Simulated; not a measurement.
# The band structure of InSe, by element

Two layers of InSe, a = 4.000 Å in the plane. Calculated with the PBE functional (a plane-wave cutoff of 420 eV and 12 × 12 × 1 k-points). The size of the dots shows how much of each state lies on each element, as shares of the weight projected on atoms.

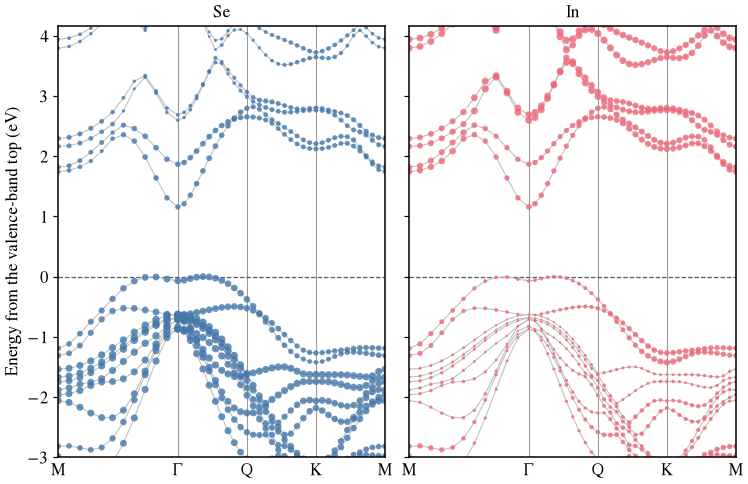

At the valence-band top, between Γ and Q (about 36 % of the way from Γ), 78 % of the weight lies on Se and 22 % on In. At the conduction-band bottom, at Γ, 53 % of the weight lies on In and 47 % on Se. Along this path the valence-band top lies between Γ and Q (about 36 % of the way from Γ) and the conduction-band bottom at Γ. That makes an indirect gap of 1.16 eV. Vertical transitions start at 1.23 eV, at Γ. Another maximum, between Γ and M (about 18 % of the way from Γ), lies only 5 meV lower. PBE as a rule gives too small a gap, so the measured one is probably larger. Spin–orbit coupling is left out.

The run (SCF, fields at the nuclei and bands, PBE+D3(BJ), InSe, 8 atoms, k-mesh 12×12×1, cutoff 420 eV) took 34 s on 4 threads of Intel Xeon Platinum 8488C (Sapphire Rapids), shared host.
